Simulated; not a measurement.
# How the magnetic order of AlFe melts

AlFe, cubic, space group Pm3̄m (No. 221), with a = 2.910 Å. Classical Heisenberg spins (512 of them), simulated by Monte Carlo with exchange couplings computed with PBEsol.

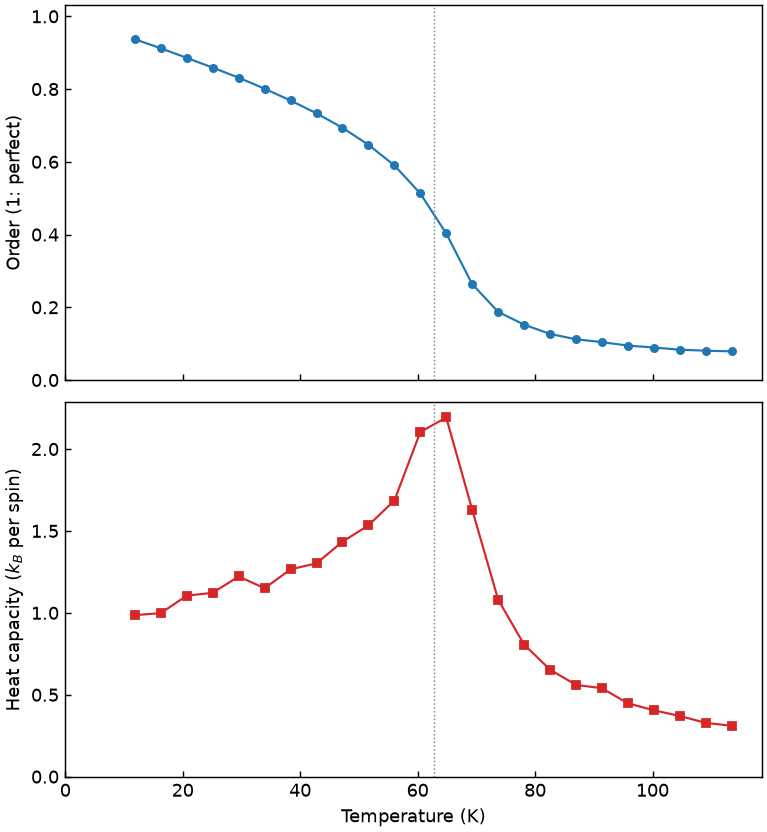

The heat capacity peaks near 63 K, where the ferromagnetic order breaks down; the grid of temperatures makes this uncertain by some 4 K. Mean-field theory with the same couplings puts the transition at 101 K, about 60 % higher, because it leaves out the fluctuations of neighbouring spins. Couplings and temperature belong to the order that was computed; the real material may order differently. Above the peak a little order remains because the simulated piece of crystal is finite, and the scatter of the points is statistical. Towards low temperature the heat capacity tends to one k_B per spin, not to zero: the spins are classical vectors.

Measured cost: 47 s on 4 threads of Arm Neoverse V1, shared host (SCF, exchange couplings and bands, from a saved state, PBEsol, spin-polarised, AlFe, 2 atoms, k-mesh 14×14×14, cutoff 420 eV). The earlier runs whose files it reads are not counted.
